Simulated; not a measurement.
**Energy of CoO along an even scaling of the cell**

System: CoO (4 atoms in the cell).
Method: Kohn-Sham DFT of a periodic cell, LDA, all-electron LAPW, scalar-relativistic, spin-polarised.

The 7 runs differ only in the geometry, by an even scaling of the cell at fixed fractional positions. The structure derives from a Materials Project entry.

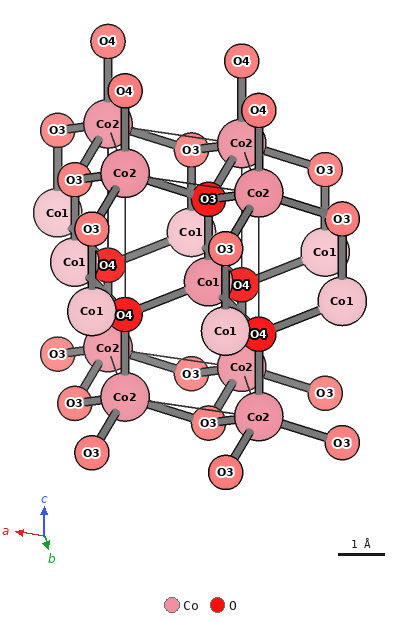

Figure 1. The structure of run 4 (ball-and-stick view of the cell of the calculation, seen at an oblique angle; neighbours outside the cell are drawn fainter; atoms are numbered from 1 in the order of the input).

**Input of run 4**
```yaml
crystal:
  lattice:
    - [3.1976457435, 0.0, 0.0]
    - [-1.5988228718, 2.7692424462, 0.0]
    - [0.0, 0.0, 5.22870971]
  atoms:
    - { symbol: Co, position: [0.3333333333, 0.6666666667, 0.50336241], spin: 2.0 }
    - { symbol: Co, position: [0.0, 0.0, 0.00347414], spin: 2.0 }
    - { symbol: O, position: [0.3333333333, 0.6666666667, 0.8715556] }
    - { symbol: O, position: [0.0, 0.0, 0.37160885] }
kpoints:
  mp_grid: { grid: [10, 10, 5] }
scf:
  occupations: { method: fermi_dirac, width: 0.05 }
hamiltonian:
  xc: lda
  pseudopotentials: { kind: all_electron, lapw: { basis_error: 0.002 } }
magnetization:
  spin_polarized: true
output:
  forces: true
  stress: true
  eigenvalues: true
```

Command:
```bash
dft run input.yaml --threads 4 --pin off --max-ram 12288MiB --backend cpu --events-out ev --progress --plain --runs-dir out
```

Lattice vectors (Å) and fractional positions of run 4:
```
   3.197646    0.000000    0.000000
  -1.598823    2.769242    0.000000
   0.000000    0.000000    5.228710
Co  0.333333  0.666667  0.503362
Co  0.000000  0.000000  0.003474
O   0.333333  0.666667  0.871556
O   0.000000  0.000000  0.371609
```

Run 6 differs from it as follows:
```diff
-    - [3.1976457435, 0.0, 0.0]
-    - [-1.5988228718, 2.7692424462, 0.0]
-    - [0.0, 0.0, 5.22870971]
+    - [3.2397248551, 0.0, 0.0]
+    - [-1.6198624276, 2.8056840258, 0.0]
+    - [0.0, 0.0, 5.2975164125]
```

**Results, with one run withheld**

```csv
run,volume per atom (Å³),"free energy per atom, from the lowest run given (meV)",pressure (GPa)
1,10.881,0.00,−11.67
2,11.112,18.59,−14.00
3,11.344,40.37,−16.11
4,11.575,65.05,−18.01
5,11.807,92.34,−19.72
6,12.038,?,?
7,12.270,153.70,−22.65
```

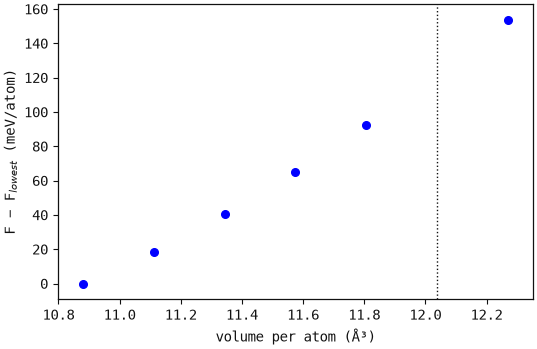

Figure 2. Free energy per atom of the runs given; the dotted line marks run 6.

What should run 6 give?

A cubic polynomial in V^(−2/3) (the Birch–Murnaghan form), fitted to the 6 runs given, misses them by at most 0.04 meV per atom. With x = V^(−2/3) − 0.19647 Å⁻², it reads F = 54.894 − 9451.1 x + 2.5411e+05 x² − 3.2847e+05 x³ (meV per atom). At run 6 it gives 121.90 meV per atom, and the run itself gives 121.98. The slope of the fit gives a pressure −dF/dV of −21.25 GPa there, and the run prints −21.26 GPa. The fit has no minimum inside this range.

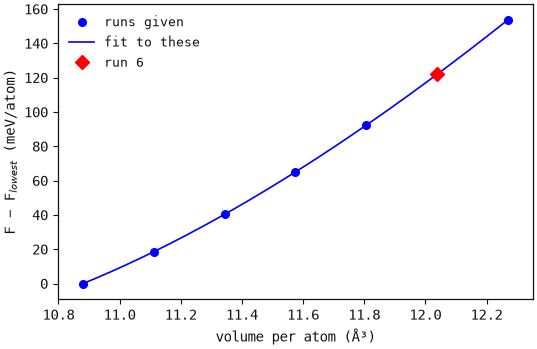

Figure 3. The fit and the withheld run.

**Output, shortened to warnings, some set-up lines, iterations and results (run 6)**
```
WARN: the starting moments were not kept: 1 of 2 ended reversed and 1 kept their direction, counting a site from 0.1 μB. The largest reversed, site 1 (counted from 0, in the order of the report's site_moments_mub), started with +2.0 μB and closes at -2.2e0 μB in its sphere. The net magnetisation is 1.0e-3 μB in size, at most 0.1 of the 4 μB that the starting moments add up to as vectors. The SCF …
Basis set: ecut = 402.24252539007216 eV, 893 PW (Γ), exchange–correlation at level 2
Symmetry: 6 space group operations
k-points: 58 of 500 (time reversal used)
Initial density: superposition of atomic densities (chi_scale 0.1, normalization cell, long waves kept (reshape's long-wave potential 0.00 eV rms))
[...]
SCF iter   1: F=—  HF=-79780.038802 eV  |F-HF|=—  |Δ(HF+E_count)|=         —  Δρ=6.14e-2 (↑6.14e-2 ↓5.60e-2)  dr2=4.79e0  dr2_m=6.41e-1  M=6.000 μB ∫|m|=6.003 μB  β_m=0.30  …
SCF iter   2: F=—  HF=-79778.218079 eV  |F-HF|=—  |Δ(HF+E_count)|=    1.82e0  Δρ=3.66e-2 (↑3.66e-2 ↓2.63e-2)  dr2=1.18e0  dr2_m=2.56e-1  M=5.935 μB ∫|m|=5.936 μB  β_m=0.45  …
SCF iter   3: F=—  HF=-79778.002751 eV  |F-HF|=—  |Δ(HF+E_count)|=   2.15e-1  Δρ=1.86e-2 (↑1.86e-2 ↓1.48e-2)  dr2=5.18e-1  dr2_m=4.23e-2  M=5.960 μB ∫|m|=5.965 μB  β_m=0.49  …
SCF iter   4: F=—  HF=-79777.873383 eV  |F-HF|=—  |Δ(HF+E_count)|=         —  Δρ=9.02e-3 (↑4.97e-3 ↓9.02e-3)  dr2=7.50e-2  dr2_m=9.77e-3  M=5.766 μB ∫|m|=5.771 μB  β_m=0.45  …
SCF iter   5: F=—  HF=-79777.859869 eV  |F-HF|=—  |Δ(HF+E_count)|=         —  Δρ=4.61e-3 (↑4.61e-3 ↓4.30e-3)  dr2=4.20e-2  dr2_m=2.33e-3  M=5.847 μB ∫|m|=5.854 μB  β_m=0.45  …
[... 19 lines ...]
SCF iter  25: F=—  HF=-79777.929958 eV  |F-HF|=—  |Δ(HF+E_count)|=   3.94e-9  Δρ=4.61e-6 (↑4.61e-6 ↓4.25e-6)  dr2=1.07e-7  dr2_m=4.23e-10  M=-0.001 μB ∫|m|=4.871 μB  β_m=0.86 …
SCF iter  26: F=—  HF=-79777.929958 eV  |F-HF|=—  |Δ(HF+E_count)|=   1.42e-8  Δρ=4.34e-6 (↑3.51e-6 ↓4.34e-6)  dr2=6.10e-8  dr2_m=2.78e-9  M=-0.001 μB ∫|m|=4.871 μB  β_m=0.93  …
SCF iter  27: F=—  HF=-79777.929958 eV  |F-HF|=—  |Δ(HF+E_count)|=   1.64e-9  Δρ=3.00e-6 (↑1.54e-6 ↓3.00e-6)  dr2=1.44e-8  dr2_m=7.78e-10  M=-0.001 μB ∫|m|=4.871 μB  β_m=0.67 …
SCF iter  28: F=-79777.929958 eV  HF=-79777.929958 eV  |F-HF|=2.62e-8  |Δ(HF+E_count)|=   5.60e-9  Δρ=2.37e-6 (↑1.77e-6 ↓2.37e-6)  dr2=1.37e-8  dr2_m=8.32e-10  M=-0.001 μB …
SCF 1 converged in 28 iterations: F = -79777.929958 eV  dr2 = 1.37e-8
WARN: the starting moments were not kept: 1 of 2 ended reversed and 1 kept their direction, counting a site from 0.1 μB. The largest reversed, site 1 (counted from 0, in the order of the report's site_moments_mub), started with +2.0 μB and closes at -2.2e0 μB in its sphere. The net magnetisation is …
SCF converged after 28 iterations
Magnetization: -0.0011 μB (24.9995 up, 25.0005 down)
Absolute magnetization: 4.8706 μB (∫|ρ↑−ρ↓|)
Spin contamination: 2.2500 ħ² per cell (⟨S²⟩ above its minimum at these occupations)
Per-site moments (μB) at R_I (Å): [(2.1820601737279954, 1.072682908432332), (-2.1827821150460895, 1.072682908432332), (-0.1604552466351441, 0.8775167307433566), (0.16013607767020543, 0.8775167307433566)]
Free energy (F): -79777.929958 eV
Harris-Foulkes:  -79777.929958 eV  (|F-HF|=2.62e-8)
Internal energy: -79777.881604 eV  (E = F + TS)
E sigma→0 (E₀):  -79777.905781 eV
Entropy (-TS):   -0.048354 eV (-12.089 meV/atom)
Fermi energy:    10.172883 eV
--- Per-component energies (eV) ---
  E_band       = -2742.300289
  E_kinetic    = 80837.520717
  E_xc         = -3555.053203
  E_electrostatic = -157060.349118  (all electrons and nuclei)
  E_smearing   = -0.048354  (= −TS)
  E_closure    = 0.000000  (closes the sum)
  E_atoms      = -79745.617592  (free atoms, spherical and without spin; not in F)
  Σ components = -79777.929958   (vs F -79777.929958, Δ=0.00e0)
  Basis errors (estimates in eV, not in F): energy 9.9e-4 per atom: plane waves 8.3e-4 (5.0e-4 summed), levels above the bands 1.1e-83, relativity 8.7e-9, radial functions 1.6e-4, core shells 1.0e-7; eigenvalues (radial functions only) 7.3e-6; not estimated: angular momenta, meshes, grids; target …
--- Forces (eV/Å), atoms counted from 1 ---
  atom   1  Co    -0.00000000     0.00000000     0.07038081
  atom   2  Co     0.00000000     0.00000000     0.06587202
[...]
```

Warnings of the run: some starting moments were not kept; the state was not tested for a lower one.

Timing: 7 timed runs behind this (LDA single point; inputs of 4 atoms) took 71 to 74 s of wall time each (median 73 s), on 4 threads of Arm Neoverse V2. The hosts were shared, so the times are rough. The program was a development build.
